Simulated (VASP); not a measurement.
# N on the Si site in a supercell of TiSi2, part 4 of 6

Wanted: what N on the Si site costs in TiSi2 and how the lattice relaxes round it. The start is a computed cell from the Materials Project.

VASP 6.6.1, plane waves and PAW; the level of theory is named at each step.

Still holding for the runs below: The k-mesh is coarse for a metal.

So far. Step 5 (Reference Si): The run ended after 3 ionic steps, 0.005 eV below its first step, once forces and stress met EDIFFG = -0.02. Step 5 (Reference Si): Energy at zero smearing: -10.84955 eV.

### 6. Reference Ti

This step: PBE; plane waves and PAW (Ti) (VASP 6.6.1).

System of this step: Ti. The structure is hexagonal, space group P6_3/mmc (No. 194). Conventional cell: a = 2.950 Å, b = 2.950 Å, c = 4.685 Å, α = 90.00°, β = 90.00°, γ = 120.00°. Nearest to Ti lie 12 Ti at 2.90 to 2.95 Å.

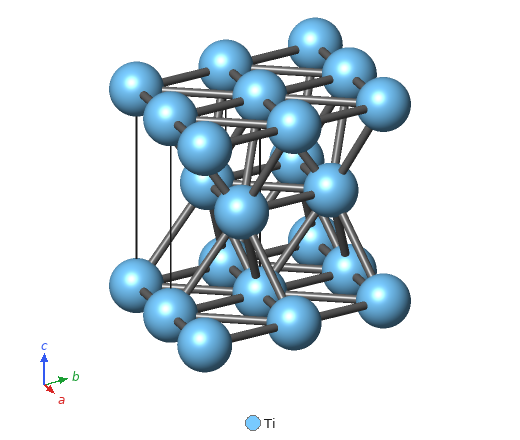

The cell of this step (titanium blue). 2×2×1 cells are drawn. Some periodic images of atoms are drawn too.

Ti is not exchanged here; its energy serves the host's formation enthalpy.

Contents of INCAR:

```
SYSTEM = Ti
PREC = Normal
ENCUT = 400
EDIFF = 1E-05
NELM = 120
ISMEAR = 1
SIGMA = 0.1
LREAL = Auto
ALGO = Fast
GGA = PE
NBANDS = 10
LASPH = .TRUE.
LORBIT = 11
LWAVE = .FALSE.
LCHARG = .FALSE.
KPAR = 4
IBRION = 2
NSW = 25
ISIF = 3
EDIFFG = -0.02
POTIM = 0.4
```

Contents of POSCAR:

```
Ti
1.0
    2.9500000000      0.0000000000      0.0000000000
   -1.4750000000      2.5547749412      0.0000000000
    0.0000000000      0.0000000000      4.6846000000
Ti
2
Direct
    0.0000000000      0.0000000000      0.0000000000
    0.3333333333      0.6666666667      0.5000000000
```

Contents of KPOINTS:

```
Automatic mesh
0
Gamma
10 10 6
0 0 0
```

PAW data sets: Ti (PBE family, release 64).

The run is started by

```
$ mpirun -np 4 vasp_std
```

Log:

```text
[banner, memory and clock lines left out]
running    4 mpi-ranks, on    1 nodes
 distrk:  each k-point on    1 cores,    4 groups
 distr:  one band on    1 cores,    1 groups

 POSCAR found type information on POSCAR Ti
 POSCAR found :  1 types and       2 ions
 [... a notice as in an earlier step ...]

 LDA part: xc-table for (Slater+PW92), standard interpolation
 POSCAR, INCAR and KPOINTS ok, starting setup
 FFT: planning ... GRIDC
 FFT: planning ... GRID_SOFT
 FFT: planning ... GRID
 WAVECAR not read
 entering main loop
       N       E                     dE             d eps       ncg     rms          rms(c)
DAV:   1     0.926197260615E+01    0.92620E+01   -0.27562E+03  1120   0.572E+02
DAV:   2    -0.167233463238E+02   -0.25985E+02   -0.25017E+02  1130   0.101E+02
DAV:   3    -0.177468050690E+02   -0.10235E+01   -0.99825E+00  1580   0.222E+01
DAV:   4    -0.177599065855E+02   -0.13102E-01   -0.13073E-01  1390   0.217E+00
DAV:   5    -0.177599496715E+02   -0.43086E-04   -0.43082E-04  1360   0.107E-01    0.151E+01
RMM:   6    -0.157282031823E+02    0.20317E+01   -0.38247E+00  1120   0.187E+01    0.391E+00
RMM:   7    -0.155038505540E+02    0.22435E+00   -0.18779E+00  1121   0.889E+00    0.118E+00
RMM:   8    -0.155086260460E+02   -0.47755E-02   -0.27094E-01  1120   0.523E+00    0.705E-01
RMM:   9    -0.155135227232E+02   -0.48967E-02   -0.11162E-01  1121   0.212E+00    0.498E-01
RMM:  10    -0.155112016523E+02    0.23211E-02   -0.29926E-02  1120   0.174E+00    0.791E-02
RMM:  11    -0.155115350604E+02   -0.33341E-03   -0.44984E-03  1127   0.290E-01    0.250E-02
RMM:  12    -0.155115382059E+02   -0.31455E-05   -0.28077E-04  1108   0.951E-02    0.400E-02
RMM:  13    -0.155115416498E+02   -0.34439E-05   -0.38870E-05   931   0.386E-02
   1 F= -.15511542E+02 E0= -.15510928E+02  d E =-.155115E+02
 curvature:   0.00 expect dE= 0.000E+00 dE for cont linesearch  0.000E+00
 trial: gam= 0.00000 g(F)=  0.822E-46 g(S)=  0.321E-01 ort = 0.000E+00 (trialstep = 0.100E+01)
 search vector abs. value=  0.321E-01
 bond charge predicted
       N       E                     dE             d eps       ncg     rms          rms(c)
DAV:   1    -0.155310904320E+02   -0.19552E-01   -0.80427E-01  1136   0.910E+00    0.135E+00
RMM:   2    -0.155222994463E+02    0.87910E-02   -0.14912E-02  1120   0.109E+00    0.507E-01
RMM:   3    -0.155211126349E+02    0.11868E-02   -0.66701E-03  1120   0.444E-01    0.817E-02
RMM:   4    -0.155211176346E+02   -0.49997E-05   -0.74598E-04  1121   0.254E-01    0.115E-01
RMM:   5    -0.155228546772E+02   -0.17370E-02   -0.68591E-03  1321   0.680E-01    0.475E-01
RMM:   6    -0.155211210204E+02    0.17337E-02   -0.49447E-03  1253   0.652E-01    0.375E-01
RMM:   7    -0.155211028431E+02    0.18177E-04   -0.18039E-04  1118   0.960E-02    0.154E-01
RMM:   8    -0.155210995645E+02    0.32786E-05   -0.48385E-05  1011   0.393E-02
   2 F= -.15521100E+02 E0= -.15520392E+02  d E =-.955791E-02
[...]
3 F= -.15523163E+02 E0= -.15522465E+02  d E =-.116210E-01
[...]
4 F= -.15523169E+02 E0= -.15522470E+02  d E =-.116274E-01
[...]
5 F= -.15523167E+02 E0= -.15522467E+02  d E =-.116254E-01
[...]
6 F= -.15523327E+02 E0= -.15522649E+02  d E =-.159817E-03
[...]
7 F= -.15523478E+02 E0= -.15522937E+02  d E =-.310503E-03
[...]
8 F= -.15523428E+02 E0= -.15522915E+02  d E =0.491984E-04
 trial-energy change:    0.000049  1 .order    0.000039   -0.000169    0.000247
 step:   0.6155(harm=  0.6155)  dis= 0.00000  next Energy=   -15.523512 (dE=-0.343E-04)
 bond charge predicted
       N       E                     dE             d eps       ncg     rms          rms(c)
DAV:   1    -0.155235474191E+02   -0.11843E-03   -0.29792E-03  1120   0.525E-01    0.841E-02
RMM:   2    -0.155235095894E+02    0.37830E-04   -0.74742E-05  1090   0.790E-02    0.292E-02
RMM:   3    -0.155235065073E+02    0.30821E-05   -0.30584E-05   842   0.316E-02
   9 F= -.15523507E+02 E0= -.15522977E+02  d E =-.289776E-04
 curvature:  -0.39 expect dE=-0.498E-05 dE for cont linesearch -0.714E-06
 trial: gam=-0.15531 g(F)=  0.338E-47 g(S)=  0.127E-04 ort = 0.161E-04 (trialstep = 0.134E+01)
 search vector abs. value=  0.111E-04
 reached required accuracy - stopping structural energy minimisation
```

It took 7 s on 4 MPI ranks of Intel Xeon 6975P-C (Granite Rapids), shared host; peak memory 0.47 GiB.

Parts of OUTCAR (step 6):

```text
   k-points           NKPTS =     56   k-points in BZ     NKDIM =     56   number of bands    NBANDS=     10

   ENCUT  =  400.0 eV  29.40 Ry    5.42 a.u.   4.81  4.81  7.64*2*pi/ulx,y,z

   NELECT =       8.0000    total number of electrons

 E-fermi :   3.1308

 k-point     1 :       0.0000    0.0000    0.0000
  band No.  band energies     occupation
      1      -3.0004      2.00000
      2       0.4626      2.00000
      3       3.8945     -0.00000
      4       3.8945     -0.00000
      5       4.0056     -0.00000
      6       4.0554     -0.00000
      7       4.4096     -0.00000
    ...

  Total        0.0043760      0.0043760      0.0248503      0.0000000      0.0000000      0.0000000
  in kB        0.2047961      0.2047961      1.1629850      0.0000000      0.0000000      0.0000000
  external PRESSURE =       0.5241924 kB  Pullay stress =       0.0000000 kB

 POSITION                                       TOTAL-FORCE (eV/Angst)
 -----------------------------------------------------------------------------------
      0.00000     -0.00000      0.00000        -0.000000      0.000000      0.000000
     -0.00000      1.69176      2.30201         0.000000     -0.000000     -0.000000
 -----------------------------------------------------------------------------------
    total drift:                               -0.000000      0.000000     -0.000000

  FREE ENERGIE OF THE ION-ELECTRON SYSTEM (eV)
  ---------------------------------------------------
  free  energy   TOTEN  =       -15.5235065073 eV

  energy  without entropy=      -15.5219183426  energy(sigma->0) =      -15.52297712

[... 1 part as in an earlier step ...]

[... 15 further parts left out ...]
```

CONTCAR:

```
Ti
   1.00000000000000
     2.9302209977919893    0.0000000000000000    0.0000000000000000
    -1.4651104988959947    2.5376458228256222    0.0000000000000000
    -0.0000000000000000   -0.0000000000000000    4.6040167975173212
  Ti
     2
Direct
     0.0000000000000000    0.0000000000000000    0.0000000000000000
     0.3333333332999970    0.6666666667000030    0.5000000000000000
```

The run keeps the 24 symmetry operations of its start, so it cannot find a distortion of lower symmetry.

The steps of the relaxation:

| step | energy less that of the first step (eV) | largest force (eV/Å) | pressure (GPa) | volume (Å³) |
| --- | --- | --- | --- | --- |
| 1 | 0.0000 | 0.0000 | -3.38 | 35.31 |
| 2 | -0.0096 | 0.0000 | 1.75 | 33.81 |
| 3 | -0.0116 | 0.0000 | -0.07 | 34.24 |
| 4 | -0.0116 | 0.0000 | 0.00 | 34.22 |
| 5 | -0.0116 | 0.0000 | 0.07 | 34.20 |
| 6 | -0.0118 | 0.0000 | 0.11 | 34.20 |
| 7 | -0.0119 | 0.0000 | 0.21 | 34.18 |
| 8 | -0.0119 | 0.0000 | -0.27 | 34.31 |
| 9 | -0.0120 | 0.0000 | 0.05 | 34.23 |

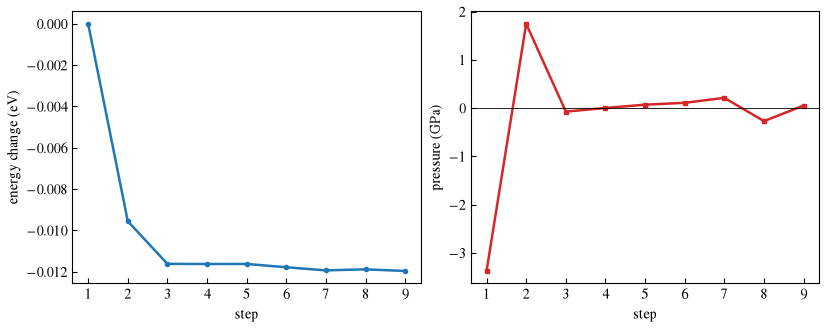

Energy and pressure along the relaxation.

| conventional cell, symmetrised | before | after | change |
| --- | --- | --- | --- |
| a (Å) | 2.950 | 2.930 | -0.7 % |
| b (Å) | 2.950 | 2.930 | -0.7 % |
| c (Å) | 4.685 | 4.604 | -1.7 % |
| volume (Å³/atom) | 17.65 | 17.12 | -3.0 % |

Final coordinates:

```
Ti
1.0
     2.93022    0.00000    0.00000
    -1.46511    2.53765    0.00000
     0.00000    0.00000    4.60402
Ti
2
Direct
  0.00000 0.00000 0.00000
  0.33333 0.66667 0.50000
```

This step gave:

```
electronic steps        : 44
free energy (TOTEN)     : -15.52 eV
energy at zero smearing : -15.52 eV
Fermi energy            : 3.131 eV
metallic                : yes
```

The run ended after 9 ionic steps, 0.012 eV below its first step, once forces and stress met EDIFFG = -0.02.

Energy at zero smearing: -15.52298 eV.

[end of part 4 of 6]

[Lines on the potential files, build, host, timing and source positions are cut from VASP's logs without a mark.]

[Logs are printed without paths, hosts, clocks, repeated set-up lines and the standing remarks that a program may print on its own settings, such as how far it seeks lower states.]

[Hosts, paths, dates, database ids (printed as entryN), source tags and the programs' standing remarks are cut or masked in the printed files.]

[Runs that stopped without an error message from VASP are left out.]

[In band tables of VASP the shares of atoms and orbitals are scaled to a sum of 1 inside the atoms' spheres.]
